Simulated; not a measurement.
# What other settings do to the phonons of Ra (Im-3m, 1 atom in the cell)

Wanted: the effect of changed and faulty phonon settings on Ra (Im-3m, 1 atom in the cell).

Calculated with an electronic-structure code; DFT PBEsol, scalar-relativistic, plane waves, PAW.

### 1. The starting structure

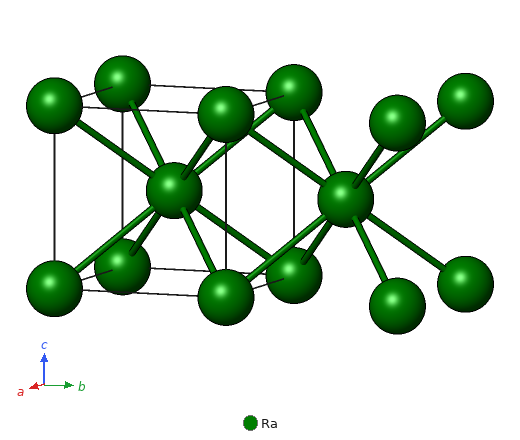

The starting structure, seen slightly off an axis (radium dark green). 1×2×1 cells are drawn. This picture shows the conventional cell, with its axes. Some periodic images of atoms are drawn too.

### 2. Phonons on a q mesh

Stability and thermal properties need the whole zone. Linear response on a 4×4×4 q mesh gives force constants as far as a supercell of that size would.

input.yaml

```yaml
crystal:
  lattice:
    - [-2.574, 2.574, 2.574]
    - [2.574, -2.574, 2.574]
    - [2.574, 2.574, -2.574]
  atoms:
    - { symbol: Ra, position: [0.0, 0.0, 0.0] }
kpoints:
  mp_grid: { grid: [12, 12, 12] }
hamiltonian:
  xc: pbesol
scf:
  occupations: { method: methfessel_paxton, width: 0.2 }
output:
  eigenvalues: true
phonons:
  method: dfpt
  qmesh: [4, 4, 4]
  temperatures: { t_max: 400, t_step: 50 }
  qpath:
    path:
      - [[0.0, 0.0, 0.0], [0.5, -0.5, 0.5], [0.0, 0.0, 0.5], [0.0, 0.0, 0.0], [0.25, 0.25, 0.25], [0.5, -0.5, 0.5]]
      - [[0.25, 0.25, 0.25], [0.0, 0.0, 0.5]]
    npoints: 10
```

Run with:

```console
$ dft run input.yaml --threads 8 --pin off --max-ram 14336MiB --backend cpu --events-out ev --progress --plain --runs-dir out
```

Numbers of over 12 decimals in the logs are rounded to 6 here.

Log:

```text
Engine: dft, x86_64-unknown-linux-gnu
Pseudopotentials: kind: paw
Pseudopotential: Ra, paw, valence charge 20, recommended cutoff 540 eV (normal), Ra.paw
Functional definition: PBEsol
  exchange = pbesol_x
  correlation = pbesol_c
Crystal: 1 atoms, lattice volume = 68.216 Å³
Basis set: ecut = 540 eV, 1961 PW (Γ), exchange–correlation on 80×80×80 points (8 copies of the dense FFT grid, shifted against one another)
Bands: 14, of which v1, the nominal top of the filled ones, is band 10 counted from 1 (9 counted from 0)
Symmetry: 48 space group operations
k-points: 72 of 1728
Non-local potential: Ra, projectors of the file, l = 0: 3, l = 1: 3, l = 2: 3, l = 3: 3
PAW form: soft (Blöchl's): semilocal exchange-correlation on the pseudo side does not see the compensation charge
PAW frozen core: Ra, regenerated for the run's functional, and the local potential with it (the file was generated under x = pbe(κ = 0.804, μ = 0.219515), c = pbe(β = 0.066725))
PAW one-centre angular grid: Ra, 590 points (default); XC on 64 Gauss nodes
Initial density: superposition of atomic densities (chi_scale 0.1, normalization cell)
Initial wavefunctions: pseudopotential atomic-orbital guess
Functional: x = pbesol(κ = 0.804, μ = 0.123457), c = pbesol(β = 0.046)
SCF iter   1: F=—  HF=-15185.394790 eV  |F-HF|=—  |Δ(HF+E_count)|=         —  Δρ=4.79e-3  dr2=2.35e-2  ethr=3.10e-3  ⟨swp⟩=6.3  Hψ=6454  notcnv=0
preconditioner: auto → Kerker (q_TF=auto, 2.224 Å⁻¹)  [metal: Δε(μ)=0.049 eV  Ē_g=3.133 eV  σ=0.200 eV  W_gap=0.20  n_scr=12 (ndim 8)  ℏωp=6.4 eV  f_vac=0.000  D(μ)=1.17/eV (n_scr^D=12)]
SCF iter   2: F=—  HF=-15185.390620 eV  |F-HF|=—  |Δ(HF+E_count)|=   4.17e-3  S|Δr|=    0.00e0  Δρ=2.76e-3  dr2=9.46e-3  ethr=1.17e-4  ⟨swp⟩=1.5  Hψ=1623  notcnv=0
SCF iter   3: F=—  HF=-15185.388522 eV  |F-HF|=—  |Δ(HF+E_count)|=   2.10e-3  S|Δr|=    0.00e0  Δρ=7.57e-4  dr2=7.41e-4  ethr=4.73e-5  ⟨swp⟩=2.3  Hψ=1499  notcnv=0
SCF iter   4: F=—  HF=-15185.388455 eV  |F-HF|=—  |Δ(HF+E_count)|=   6.72e-5  S|Δr|=    0.00e0  Δρ=1.81e-4  dr2=1.81e-5  ethr=3.71e-6  ⟨swp⟩=2.0  Hψ=1318  notcnv=0
SCF iter   5: F=—  HF=-15185.388457 eV  |F-HF|=—  |Δ(HF+E_count)|=   1.51e-6  S|Δr|=    0.00e0  Δρ=2.21e-5  dr2=2.76e-7  ethr=9.06e-8  ⟨swp⟩=1.1  Hψ=1066  notcnv=0
SCF iter   6: F=—  HF=-15185.388457 eV  |F-HF|=—  |Δ(HF+E_count)|=   6.20e-7  S|Δr|=    0.00e0  Δρ=4.77e-6  dr2=1.18e-8  ethr=1.38e-9  ⟨swp⟩=2.7  Hψ=1768  notcnv=0
SCF iter   7: F=—  HF=-15185.388457 eV  |F-HF|=—  |Δ(HF+E_count)|=   1.21e-8  S|Δr|=    0.00e0  Δρ=8.12e-7  dr2=4.25e-10  ethr=5.91e-11  ⟨swp⟩=2.0  Hψ=1328  notcnv=0
SCF iter   8: F=—  HF=-15185.388457 eV  |F-HF|=—  |Δ(HF+E_count)|=  6.55e-11  S|Δr|=    0.00e0  Δρ=1.78e-7  dr2=2.92e-11  ethr=2.13e-12  ⟨swp⟩=2.0  Hψ=1414  notcnv=0
SCF iter   9: F=-15185.388457 eV  HF=-15185.388457 eV  |F-HF|=3.64e-12  |Δ(HF+E_count)|=  1.09e-11  S|Δr|=    0.00e0  Δρ=3.13e-8  dr2=6.14e-13  ethr=1.00e-12  ⟨swp⟩=6.5  Hψ=4726  notcnv=0
SCF 1 converged in 9 iterations: F = -15185.388457 eV  dr2 = 6.14e-13
  greatest PAW one-centre occupation: 0.994 electrons in one spin orbital (limit 2), on the Ra atom at site 0 (counted from 0), in its partial waves of l = 2
NSCF: frozen V_eff on 72 k-points
NSCF: frozen V_eff on 163 k-points
DFPT response loops at q = (0, 0, 0) (fractional): preconditioner auto → Kerker (q_TF=auto, 2.224 Å⁻¹) (partly filled bands, converged f_vac=0.000); β = 1.00, the filter's whole step (`scf.mixing.beta` (0.50) is not read by the response loops under this deck's `scf.mixing.preconditioner`; to damp them name `kerker` or `kerker_dos`, under which they read `scf.mixing.beta`, and type it under 1.00, their step now; both keys bind the ground state too); Broyden in place of MSR1
NSCF: frozen V_eff on 1872 k-points
DFPT response loops at q = (0, 0, 0.25) (fractional): mixed as the last ones told, above
NSCF: frozen V_eff on 952 k-points
DFPT response loops at q = (0, 0, -0.5) (fractional): mixed as the last ones told, above
NSCF: frozen V_eff on 3456 k-points
DFPT response loops at q = (0, 0.25, 0.25) (fractional): mixed as the last ones told, above
NSCF: frozen V_eff on 524 k-points
DFPT response loops at q = (0.25, 0.25, 0.25) (fractional): mixed as the last ones told, above
NSCF: frozen V_eff on 1020 k-points
DFPT response loops at q = (0.25, 0.25, -0.25) (fractional): mixed as the last ones told, above
NSCF: frozen V_eff on 1872 k-points
DFPT response loops at q = (0.25, -0.5, -0.5) (fractional): mixed as the last ones told, above
NSCF: frozen V_eff on 326 k-points
DFPT response loops at q = (-0.5, -0.5, -0.5) (fractional): mixed as the last ones told, above
SCF converged after 9 iterations
Stability not checked: this state was not tested for a lower state beside it, because cold or Methfessel-Paxton smearing, or corrected tetrahedra, fill the levels in a way that the test cannot read (fill_not_monotonic; see scf.lower_state_search)
Free energy (F): -15185.388457 eV
Harris-Foulkes:  -15185.388457 eV  (|F-HF|=3.64e-12)
Internal energy: -15185.387775 eV  (E = F + TS)
E sigma→0 (E₀):  -15185.388287 eV
Entropy (-TS):   -0.000683 eV (-0.683 meV/atom)
Fermi energy:    7.442132 eV
--- Per-component energies (eV) ---
  E_band       = -638.235954
  E_kinetic    = 323.325912
  E_local      = -3384.233294  (includes V_loc(G=0)·N_el)
  E_nonlocal   = 488.364907
  E_hartree    = 1275.037169
  E_xc         = -592.388704
  E_vxc        = -193.576399  (∫ρ·V_xc dr)
  E_paw        = -11259.828185  (= ΣΔE_a)
  E_vpaw       = -422.192324  (= ΣTr[D̂ρ^β])
  E_aug_tail   = 0.000878  (compensation charges beyond the density's cutoff)
  E_ewald      = -2035.884673
  E_core_change = 0.218214  (= ΣΔE_core)
  E_smearing   = -0.000683  (= −TS)
  E_closure    = -0.000000  (closes the sum)
  Σ components = -15185.388457   (vs F -15185.388457, Δ=0.00e0)
--- Band table (eV; the first three rows and the last of 72) ---
  k-point 0: bands = [... 6 lower, -4.8398, -4.8398, -4.8398, 4.2622, 9.5511, 9.5511, 9.5511, 11.0997]
  k-point 1: bands = [... 6 lower, -4.8856, -4.8534, -4.8402, 4.4092, 9.4067, 9.4507, 9.6842, 10.7769]
  k-point 2: bands = [... 6 lower, -5.0064, -4.8900, -4.8412, 4.8178, 9.0904, 9.0970, 10.0762, 10.6175]
  k-point 71: bands = [... 6 lower, -5.2602, -5.2602, -5.2602, 6.9544, 6.9544, 11.4356, 11.4356, 11.4356]
--- Phonons (Γ-DFPT): 1 representative perturbation + reference (Σ response iterations 3) ---
  ASR residual: 6.144e-5 → 0.000e0 eV/Å²; symmetrization residual: 1.698e-11 eV/Å²
  ASR residual per site (eV/Å²): 6.14e-5
  Γ frequencies (cm⁻¹): 0.00 0.00 0.00
--- Phonons (arbitrary-q DFPT): 8 irreducible q on the 4×4×4 mesh ---
  q = [0.0000, 0.0000, 0.0000] (star 1, of the zone-centre solve; hermiticity 6.10e-8, symmetrization 2.76e-7): -0.00 0.00 0.00
  q = [0.0000, 0.0000, 0.2500] (star 12, 2 solved perturbations in 1446 linear systems a pass and spin channel, the states on 936 of 1728 k-point pairs; hermiticity 1.02e-11, symmetrization 4.80e-11): 11.06 29.51 39.04
  q = [0.0000, 0.0000, -0.5000] (star 6, 2 solved perturbations in 756 linear systems a pass and spin channel, the states on 476 of 1728 k-point pairs; hermiticity 3.21e-12, symmetrization 2.52e-12): 15.21 43.15 58.44
  q = [0.0000, 0.2500, 0.2500] (star 24, 2 solved perturbations in 2664 linear systems a pass and spin channel, the states on 1728 of 1728 k-point pairs; hermiticity 6.65e-6, symmetrization 2.91e-12): 26.69 41.97 53.88
  q = [0.2500, 0.2500, 0.2500] (star 2, 1 solved perturbation on 262 of 1728 k-point pairs; hermiticity 2.69e-12, symmetrization 1.60e-11): 42.20 42.20 42.20
  q = [0.2500, 0.2500, -0.2500] (star 6, 2 solved perturbations in 804 linear systems a pass and spin channel, the states on 510 of 1728 k-point pairs; hermiticity 3.21e-12, symmetrization 1.12e-11): 34.96 41.07 41.07
  q = [0.2500, -0.5000, -0.5000] (star 12, 2 solved perturbations in 1446 linear systems a pass and spin channel, the states on 936 of 1728 k-point pairs; hermiticity 2.14e-12, symmetrization 2.63e-12): 38.73 50.37 58.11
  q = [-0.5000, -0.5000, -0.5000] (star 1, 1 solved perturbation on 163 of 1728 k-point pairs; hermiticity 6.51e-13, symmetrization 6.21e-12): 58.20 58.20 58.20
  sum rule: each row above includes the acoustic sum rule's correction from the zone centre's row sums; it moved no ω² by more than (0.27 cm⁻¹)²
  mesh force constants: q→R imaginary residual 0.00e0; ASR residual 6.144e-5 → 0.000e0 eV/Å²; symmetrization residual 8.882e-16 eV/Å²
  interpolated dispersion: 62 rows × 3 modes
  density of states and harmonic sums: on the 20×20×20 q-mesh, interpolated from the force constants of a 4×4×4 supercell (no non-analytic term)
  largest difference from the sums on the solved wave vectors: F 4.32e-3 eV, S 1.48e-5 and C_V 4.01e-6 eV/K
  zero-point energy: 0.007296 eV/cell   skipped modes (ω ≤ 0): 3   left out of the sums: 1.25e-4 of the cell's modes: C_V's classical limit lies that fraction below 3 k_B per atom; for a crystal, a wire or a layer, F and S can be off by more, and a phonons.interpolated_qmesh denser along its periods is the remedy for the sampling
```

Run time: 54 s. Hardware: 8 threads of AMD EPYC 9R45, shared host; peak memory 5.4 GiB.

Numbers from this step:

```
volume per atom                                         : 68.22 Å³
gap on the k-mesh                                       : 0 eV
sum-rule residual before enforcement                    : 6.14e-5 eV/Å²
lowest frequency on the path                            : 0 cm⁻¹
highest frequency on the path or at a solved wavevector : 58.44 cm⁻¹
mean frequency                                          : 39.2 cm⁻¹
Debye temperature (second moment)                       : 77 K
logarithmic mean frequency                              : 36.4 cm⁻¹
lowest mode on the q mesh (acoustic modes at Γ apart)   : 11.06 cm⁻¹
zero-point energy per atom                              : 7.3 meV
heat capacity at 300 K                                  : 24.86 J/(mol atoms K)
vibrational entropy at 300 K                            : 68.54 J/(mol atoms K)
```

Frequencies (cm⁻¹) solved at each irreducible wavevector; negative means imaginary. Frequencies by wavevector, by row:

| q in reciprocal lattice units | star | mode 1 | mode 2 | mode 3 |
| --- | --- | --- | --- | --- |
| 0 0 0 | 1 | 0 | 0 | 0 |
| 0 0 0.25 | 12 | 11.1 | 29.5 | 39 |
| 0 0 -0.5 | 6 | 15.2 | 43.1 | 58.4 |
| 0 0.25 0.25 | 24 | 26.7 | 42 | 53.9 |
| 0.25 0.25 0.25 | 2 | 42.2 | 42.2 | 42.2 |
| 0.25 0.25 -0.25 | 6 | 35 | 41.1 | 41.1 |
| 0.25 -0.5 -0.5 | 12 | 38.7 | 50.4 | 58.1 |
| -0.5 -0.5 -0.5 | 1 | 58.2 | 58.2 | 58.2 |

Symmetry leaves 8 wavevectors to solve. The lowest mode among them, the acoustic zeros apart, lies at q = (0, 0, 0.25) and is real, 11.1 cm⁻¹.

### 3. Test: SCF threshold 1e-05 eV

The change under test: SCF threshold 1e-05 eV. Left out, the threshold of a response run is 1e-10 eV or tighter, since second derivatives need a tighter ground state than energies do; the typed value is looser. Against the base run the input also has a 2×2×2 q mesh and a cap on SCF iterations.

input.yaml, as its differences from that of step 2:

```diff
@@ -13,2 +13,4 @@
   occupations: { method: methfessel_paxton, width: 0.2 }
+  max_iter: 60
+  convergence: { dr2_threshold: 1.0e-05 }
 output:
@@ -17,3 +19,3 @@
   method: dfpt
-  qmesh: [4, 4, 4]
+  qmesh: [2, 2, 2]
   temperatures: { t_max: 400, t_step: 50 }
```

Log:

```text
[...]
Crystal: 1 atoms, lattice volume = 68.216 Å³
Basis set: ecut = 540 eV, 1961 PW (Γ), exchange–correlation on 80×80×80 points (8 copies of the dense FFT grid, shifted against one another)
Bands: 14, of which v1, the nominal top of the filled ones, is band 10 counted from 1 (9 counted from 0)
Symmetry: 48 space group operations
k-points: 72 of 1728
[...]
SCF iter   1: F=—  HF=-15185.394790 eV  |F-HF|=—  |Δ(HF+E_count)|=         —  Δρ=4.79e-3  dr2=2.35e-2  ethr=3.10e-3  ⟨swp⟩=6.3  Hψ=6454  notcnv=0
[...]
SCF iter   5: F=-15185.388457 eV  HF=-15185.388457 eV  |F-HF|=7.55e-8  |Δ(HF+E_count)|=   4.34e-7  S|Δr|=    0.00e0  Δρ=2.27e-5  dr2=2.88e-7  ethr=5.00e-8  ⟨swp⟩=13.6  Hψ=10662  notcnv=0
SCF 1 converged in 5 iterations: F = -15185.388457 eV  dr2 = 2.88e-7
[...]
NSCF: frozen V_eff on 72 k-points
[...]
SCF converged after 5 iterations
[...]
Free energy (F): -15185.388457 eV
[...]
Internal energy: -15185.387775 eV  (E = F + TS)
E sigma→0 (E₀):  -15185.388287 eV
Entropy (-TS):   -0.000683 eV (-0.683 meV/atom)
Fermi energy:    7.442198 eV
[...]
--- Band table (eV; the first three rows and the last of 72) ---
  k-point 0: bands = [... 6 lower, -4.8398, -4.8398, -4.8398, 4.2623, 9.5512, 9.5512, 9.5512, 11.0997]
  k-point 1: bands = [... 6 lower, -4.8856, -4.8533, -4.8401, 4.4093, 9.4068, 9.4507, 9.6843, 10.7769]
  k-point 2: bands = [... 6 lower, -5.0063, -4.8900, -4.8411, 4.8179, 9.0905, 9.0971, 10.0763, 10.6175]
  k-point 71: bands = [... 6 lower, -5.2601, -5.2601, -5.2601, 6.9544, 6.9544, 11.4357, 11.4357, 11.4357]
[...]
ASR residual: 6.423e-2 → 0.000e0 eV/Å²; symmetrization residual: 1.502e-11 eV/Å²
  ASR residual per site (eV/Å²): 6.42e-2
  Γ frequencies (cm⁻¹): 0.00 0.00 0.00
--- Phonons (arbitrary-q DFPT): 3 irreducible q on the 2×2×2 mesh ---
[...]
interpolated dispersion: 62 rows × 3 modes
[...]
```

Run time: 9.9 s. Hardware: 8 threads; peak memory 2.1 GiB; 70 s of CPU time.

The run finished. A setting was moved off its sound value on purpose, so it serves as a test and not as the result.

The fault put into the input: an SCF threshold too loose for phonons.

[end of part 1 of 2]

[Logs are printed without paths, hosts, clocks, repeated set-up lines and the standing remarks that a program may print on its own settings, such as how far it seeks lower states.]

[Hosts, paths, dates, database ids (printed as entryN), source tags and the programs' standing remarks are cut or masked in the printed files.]
